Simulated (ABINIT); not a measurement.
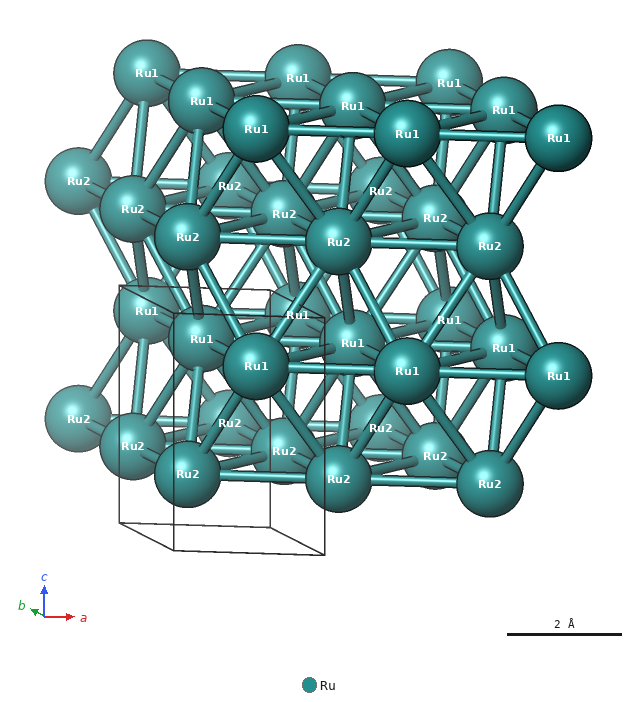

**Figure 1.** The structure as given in the input (ball-and-stick view of the cell of the calculation, repeated 3 × 3 × 2, seen slightly off an axis; atoms are numbered from 1 in the order of the input). An atom can appear more than once, as a periodic image.

Run report: Ru, phonon calculation (part 1 of 2)

Ru (P6₃/mmc, 2 atoms in the cell), computed with Kohn-Sham DFT of a periodic cell, PBEsol, PseudoDojo NC SR PBEsol v0.4 stringent, no spin polarisation (ABINIT 10.8.3).

The structure derives from an entry of the Crystallography Open Database.

**The input**
```
# Datasets
ndtset 2

# Pseudopotentials
pp_dirpath "./"
pseudos "Ru.upf"

# Structure
acell 3*1.0
rprim
     5.1132209480     0.0000000000     0.0000000000
    -2.5566104740     4.4281792362     0.0000000000
     0.0000000000     0.0000000000     8.0916182930
ntypat 1
znucl 44
natom 2
typat 1 1
xred
            2/3            1/3            3/4
            1/3            2/3            1/4

# Plane-wave basis
ecut 38.0

# k points
ngkpt 12 12 8
nshiftk 1
shiftk 0.0 0.0 0.0

# Exchange and correlation
ixc -116133

# Bands and occupations
nband 24
occopt 6
tsmear 0.00499791

# SCF cycle
nstep 80

# Output
prteig 0
prtebands 0
prtwf 0
prtden 0
prtpot 0

# Dataset 1: ground state
kptopt1 1
tolvrs1 1.0e-15
prtwf1 1
tolwfr1 1.0e-14
nbdbuf1 4
nline1 6

# Dataset 2: response at q = 0 to atomic displacements
rfphon2 1
rfatpol2 1 2
rfdir2 1 1 1
getwfk2 1
kptopt2 2
nqpt2 1
qpt2 0.0 0.0 0.0
tolvrs2 1.0e-8
```

**File mrgddb.in**
```
merged_DDB
Ru
2
runo_DS1_DDB
runo_DS2_DDB
```

**File anaddb.abi**
```
ddb_filepath "merged_DDB"
output_file "anaddb.abo"
outdata_prefix "ana"
asr 1
chneut 0
dipdip 0
dieflag 0
enunit 0
eivec 1
nph1l 1
qph1l 0.0 0.0 0.0 1.0
```

Launched with:
```bash
mpirun --bind-to none -np 4 abinit run.abi > log 2>&1
mrgddb < mrgddb.in > mrgddb.log 2>&1
anaddb anaddb.abi > anaddb.log 2>&1
```

**Log**
```
.Version 10.8.3 of ABINIT
 DATASET    1 : space group P6_3/m m c (#194); Bravais hP (primitive hexag.)
================================================================================
 Values of the parameters that define the memory need for DATASET  1.
     intxc =       0    ionmov =       0      iscf =       7    lmnmax =       6
     lnmax =       6     mgfft =      48  mpssoang =       3    mqgrid =    3001
     natom =       2  nloc_mem =       1    nspden =       1   nspinor =       1
    nsppol =       1      nsym =      24    n1xccc =    2501    ntypat =       1
    occopt =       6   xclevel =       2
       mpw =        2079          nfft =       43200          nkpt =          95
================================================================================
================================================================================

 DATASET    2 : space group P6_3/m m c (#194); Bravais hP (primitive hexag.)
================================================================================
 Values of the parameters that define the memory need for DATASET  2 (RF).
     intxc =       0      iscf =       7    lmnmax =       6     lnmax =       6
     mgfft =      48  mpssoang =       3    mqgrid =    3001     natom =       2
  nloc_mem =       1    nspden =       1   nspinor =       1    nsppol =       1
      nsym =      24    n1xccc =    2501    ntypat =       1    occopt =       6
   xclevel =       2
      nfft =       43200          nkpt =         580
================================================================================
================================================================================

--------------------------------------------------------------------------------
------------- Echo of variables that govern the present computation ------------
--------------------------------------------------------------------------------
 -outvars: echo values of preprocessed input variables --------
            acell      1.0000000000E+00  1.0000000000E+00  1.0000000000E+00 Bohr
              amu      1.01070000E+02
             ecut      3.80000000E+01 Hartree
           getwfk1          0
           getwfk2          1
                       outvar_i_n : Printing only first  50 k-points.
              ixc     -116133
           jdtset        1    2
                       outvar_i_n : Printing only first  50 k-points.
           kptopt1          1
           kptopt2          2
         kptrlatt       12    0    0      0   12    0      0    0    8
          kptrlen      6.13586514E+01
            natom           2
            nband1         24
            nband2         24
           nbdbuf1          4
           nbdbuf2          2
           ndtset           2
            ngfft          30      30      48
             nkpt1         95
             nkpt2        580
            nline1          6
            nline2          4
             nqpt1          0
             nqpt2          1
            nstep          80
             nsym          24
           ntypat           1
                       prtocc : prtvol=0, do not print more k-points.
                       prtocc : prtvol=0, do not print more k-points.
           occopt           6
        optdriver1          0
        optdriver2          1
           prtden           0
        prtebands           0
           prteig           0
            prtwf1          1
            prtwf2          0
           rfphon1          0
           rfphon2          1
            rprim      5.1132209480E+00  0.0000000000E+00  0.0000000000E+00
                      -2.5566104740E+00  4.4281792362E+00  0.0000000000E+00
                       0.0000000000E+00  0.0000000000E+00  8.0916182930E+00
          spgroup         194
           tolvrs1     1.00000000E-15
           tolvrs2     1.00000000E-08
           tolwfr1     1.00000000E-14
           tolwfr2     0.00000000E+00
           tsmear      4.99791000E-03 Hartree
            typat      1  1
                       outvars : Printing only first  50 k-points.
           xangst      1.3528999991E+00  7.8109717867E-01  3.2114249978E+00
                      -5.0067357633E-17  1.5621943573E+00  1.0704749993E+00
            xcart      2.5566104740E+00  1.4760597454E+00  6.0687137198E+00
                      -9.4613593774E-17  2.9521194908E+00  2.0229045733E+00
             xred      6.6666666667E-01  3.3333333333E-01  7.5000000000E-01
                       3.3333333333E-01  6.6666666667E-01  2.5000000000E-01
            znucl       44.00000

================================================================================

 chkinp: Checking input parameters for consistency, jdtset=   1.

 chkinp: Checking input parameters for consistency, jdtset=   2.

================================================================================
== DATASET  1 ==================================================================

--- !DatasetInfo
iteration_state: {dtset: 1, }
dimensions: {natom: 2, nkpt: 95, mband: 24, nsppol: 1, nspinor: 1, nspden: 1, mpw: 2079, }
cutoff_energies: {ecut:  38.0, pawecutdg:  -1.0, }
electrons: {nelect:   3.20000000E+01, charge:   0.00000000E+00, occopt:   6.00000000E+00, tsmear:   4.99791000E-03, }
meta: {optdriver: 0, ionmov: 0, optcell: 0, iscf: 7, paral_kgb: 0, }
...

 Real(R)+Recip(G) space primitive vectors, cartesian coordinates (Bohr,Bohr^-1):
 R(1)=  5.1132209  0.0000000  0.0000000  G(1)=  0.1955714  0.1129132  0.0000000
 R(2)= -2.5566105  4.4281792  0.0000000  G(2)=  0.0000000  0.2258265  0.0000000
 R(3)=  0.0000000  0.0000000  8.0916183  G(3)=  0.0000000  0.0000000  0.1235847
 Unit cell volume ucvol=  1.8321252E+02 bohr^3
 Angles (23,13,12)=  9.00000000E+01  9.00000000E+01  1.20000000E+02 degrees

 getcut: wavevector=  0.0000  0.0000  0.0000  ngfft=  30  30  48
         ecut(hartree)=     38.000   => boxcut(ratio)=   2.11588

--- Pseudopotential description ------------------------------------------------
- pspini: atom type   1  psp file is ./Ru.upf
  44.00000  16.00000  180301                  znucl, zion, pspdat
12 -116133 2 -1 1584                          pspcod,pspxc,lmax,lloc,mmax
     nproj     2     2     2

   1.29560880E+03                                ecore*ucvol(ha*bohr**3)
--------------------------------------------------------------------------------

================================================================================

--- !BeginCycle
iteration_state: {dtset: 1, }
solver: {iscf: 7, nstep: 80, nline: 6, wfoptalg: 0, }
tolerances: {tolwfr: 1.00E-14, tolvrs: 1.00E-15, }
...

     iter   Etot(hartree)      deltaE(h)  residm     vres2
 ETOT  1  -201.90950944113    -2.019E+02 9.300E-02 2.297E+02
 ETOT  2  -202.00226230425    -9.275E-02 1.874E-05 1.475E+02
 ETOT  3  -202.04817472259    -4.591E-02 7.051E-04 6.233E-03
 ETOT  4  -202.04818642829    -1.171E-05 2.814E-07 5.652E-04
 ETOT  5  -202.04818658629    -1.580E-07 5.110E-09 7.267E-06
 ETOT  6  -202.04818658913    -2.843E-09 1.921E-10 1.940E-07
 ETOT  7  -202.04818658921    -7.702E-11 3.719E-12 1.130E-09
 ETOT  8  -202.04818658920     3.041E-12 9.989E-15 4.193E-11
 ETOT  9  -202.04818658920    -1.478E-12 9.990E-15 2.703E-12
 ETOT 10  -202.04818658920     5.116E-13 9.989E-15 1.838E-13
 ETOT 11  -202.04818658920     2.842E-13 9.975E-15 6.206E-17

 At SCF step   11  max residual=  9.98E-15 < tolwfr=  1.00E-14 AND vres2   =  6.21E-17 < tolvrs=  1.00E-15 =>converged.

 Cartesian components of stress tensor (hartree/bohr^3)
  sigma(1 1)=  2.18296837E-04  sigma(3 2)=  0.00000000E+00
  sigma(2 2)=  2.18296836E-04  sigma(3 1)=  0.00000000E+00
  sigma(3 3)=  2.57326656E-04  sigma(2 1)=  0.00000000E+00

--- !ResultsGS
iteration_state: {dtset: 1, }
comment   : Summary of ground state results
lattice_vectors:
- [  5.1132209,   0.0000000,   0.0000000, ]
- [ -2.5566105,   4.4281792,   0.0000000, ]
- [  0.0000000,   0.0000000,   8.0916183, ]
lattice_lengths: [   5.11322,    5.11322,    8.09162, ]
lattice_angles: [ 90.000,  90.000, 120.000, ] # degrees, (23, 13, 12)
lattice_volume:   1.8321252E+02
convergence: {deltae:  2.842E-13, res2:  6.206E-17, residm:  9.975E-15, diffor: null, }
etotal    :  -2.02048187E+02
entropy   :   0.00000000E+00
fermie    :   6.46025088E-01
cartesian_stress_tensor: # hartree/bohr^3
- [  2.18296837E-04,   0.00000000E+00,   0.00000000E+00, ]
- [  0.00000000E+00,   2.18296836E-04,   0.00000000E+00, ]
- [  0.00000000E+00,   0.00000000E+00,   2.57326656E-04, ]
pressure_GPa:  -6.8053E+00
xred      :
- [  6.6667E-01,   3.3333E-01,   7.5000E-01, Ru]
- [  3.3333E-01,   6.6667E-01,   2.5000E-01, Ru]
cartesian_forces: # hartree/bohr
- [  1.57981354E-28,   9.12105771E-29,  -0.00000000E+00, ]
- [ -1.57981354E-28,  -9.12105771E-29,  -0.00000000E+00, ]
force_length_stats: {min:   1.82421154E-28, max:   1.82421154E-28, mean:   1.82421154E-28, }
...

 Integrated electronic density in atomic spheres:
 ------------------------------------------------
 Atom  Sphere_radius  Integrated_density
    1        2.00000         12.86448462
    2        2.00000         12.86448462
================================================================================

 ----iterations are completed or convergence reached----

 Mean square residual over all n,k,spin=   49.329E-16; max=  99.751E-16
 reduced coordinates (array xred) for    2 atoms
       0.666666666667      0.333333333333      0.750000000000
       0.333333333333      0.666666666667      0.250000000000
 rms dE/dt=  4.9161E-28; max dE/dt=  5.3853E-28; dE/dt below (all hartree)
    1      -0.000000000000      0.000000000000      0.000000000000
    2       0.000000000000      0.000000000000      0.000000000000

 cartesian coordinates (angstrom) at end:
    1      1.35289999907889     0.78109717866706     3.21142499780741
    2     -0.00000000000000     1.56219435733412     1.07047499926914

 cartesian forces (hartree/bohr) at end:
    1      0.00000000000000     0.00000000000000    -0.00000000000000
    2     -0.00000000000000    -0.00000000000000    -0.00000000000000
 frms,max,avg= 1.0532090E-28 1.5798135E-28   0.000E+00  0.000E+00  0.000E+00 h/b

 cartesian forces (eV/Angstrom) at end:
    1      0.00000000000000     0.00000000000000    -0.00000000000000
    2     -0.00000000000000    -0.00000000000000    -0.00000000000000
 frms,max,avg= 5.4158186E-27 8.1237278E-27   0.000E+00  0.000E+00  0.000E+00 e/A
 length scales=  1.000000000000  1.000000000000  1.000000000000 bohr
              =  0.529177210544  0.529177210544  0.529177210544 angstroms
 Fermi (or HOMO) energy (hartree) =   0.64603   Average Vxc (hartree)=  -0.54152
 Eigenvalues (hartree) for nkpt=  95  k points:
 kpt#   1, nband= 24, wtk=  0.00087, kpt=  0.0000  0.0000  0.0000 (reduced coord)
  -2.04078   -2.03322   -0.95704   -0.92266   -0.92266   -0.91636   -0.91636   -0.91462
   0.34828    0.41522    0.54879    0.54879    0.55542    0.57402    0.57402    0.59375
   0.59375    0.68887    0.68887    0.68990    1.02225    1.19722    1.29250    1.31515
      occupation numbers for kpt#   1
   2.00000    2.00000    2.00000    2.00000    2.00000    2.00000    2.00000    2.00000
   2.00000    2.00000    2.00000    2.00000    2.00000    2.00000    2.00000    2.00000
   2.00000    0.00000    0.00000    0.00000    0.00000    0.00000    0.00000    0.00000
 prteigrs : prtvol=0 or 1, do not print more k-points.
```
